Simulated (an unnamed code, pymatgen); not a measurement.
# Lattice constants of MgNi₃C: measured and computed

MgNi₃C in the cubic space group Pm3̄m, a = 3.809 Å, as measured (doi:10.1088/0256-307X/19/2/334). The cell and the atoms were relaxed at zero pressure with six functionals in the unnamed code.

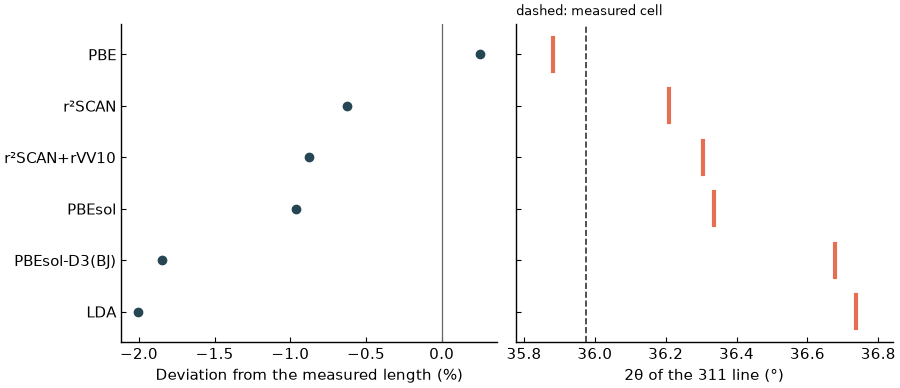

The volume deviates by −5.9 % with LDA, the smallest cell, to +0.8 % with PBE, the largest. LDA, PBEsol and PBE follow in their usual order: LDA binds most strongly, PBE least. The dispersion correction in PBEsol-D3(BJ) makes the cell's volume 2.7 % smaller than with PBEsol alone. Only with r²SCAN+rVV10 and r²SCAN does a magnetic moment remain. The spins were started parallel; another magnetic order, which wasn't tried, would change the cell. In a powder pattern that matters: with Mo Kα₁ radiation (0.7093 Å) the (311) line stands at 35.98° for the measured cell and between 35.88° and 36.74° for the computed ones, a smaller cell giving the larger angle. The computed cells leave out thermal expansion and zero-point motion, which usually make a real cell slightly larger; the temperature of the measurement isn't recorded.

| functional | a (Å) | volume (%) |
| --- | --- | --- |
| measured | 3.809 |  |
| LDA | 3.733 | −5.9 |
| PBEsol-D3(BJ) | 3.738 | −5.4 |
| PBEsol | 3.772 | −2.9 |
| r²SCAN+rVV10 | 3.776 | −2.6 |
| r²SCAN | 3.785 | −1.9 |
| PBE | 3.819 | +0.8 |

Wall times of the underlying runs (MgNi3C), all on 4 threads of Arm Neoverse V1, shared host:

| program | run | level | atoms | k-mesh | cutoff | wall time |
| --- | --- | --- | --- | --- | --- | --- |
| pymatgen | X-ray powder pattern | – | – | – | – | 2.3 s |
| unnamed code | cell relaxation | PBEsol, spin-polarised | 5 | 9×9×9 | 420 eV | 20 s |
| unnamed code | cell relaxation | PBE, spin-polarised | 5 | 9×9×9 | 420 eV | 16 s |
| unnamed code | cell relaxation | LDA, spin-polarised | 5 | 9×9×9 | 420 eV | 26 s |
| unnamed code | cell relaxation | r2SCAN, spin-polarised | 5 | 9×9×9 | 500 eV | 48 s |
| unnamed code | cell relaxation | r2SCAN+rVV10, spin-polarised | 5 | 9×9×9 | 500 eV | 55 s |
| unnamed code | cell relaxation | PBEsol-D3(BJ), spin-polarised | 5 | 9×9×9 | 420 eV | 18 s |
